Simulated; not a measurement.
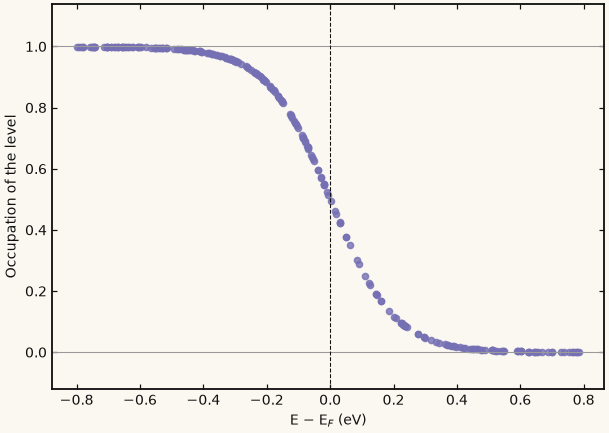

Occupations of the one-electron levels of the k mesh against their energy, from a run on Cr3Ni, space group Pm-3m, 4 atoms in the cell, with the program.

Q: Which smearing scheme was used (Fermi-Dirac, Gaussian, Methfessel-Paxton or cold), and about what width?

A: Fermi-Dirac smearing with a width of 0.1 eV. The occupations stay between 0 and 1 and have long exponential tails; the slope at the Fermi level is 1/(4 × width).

Run time: the run behind this (4 atoms in its input) needed 5.8 min of wall time on one thread of Intel Xeon Platinum 8488C (Sapphire Rapids). The host was shared, so the time is rough. The program was a development build.
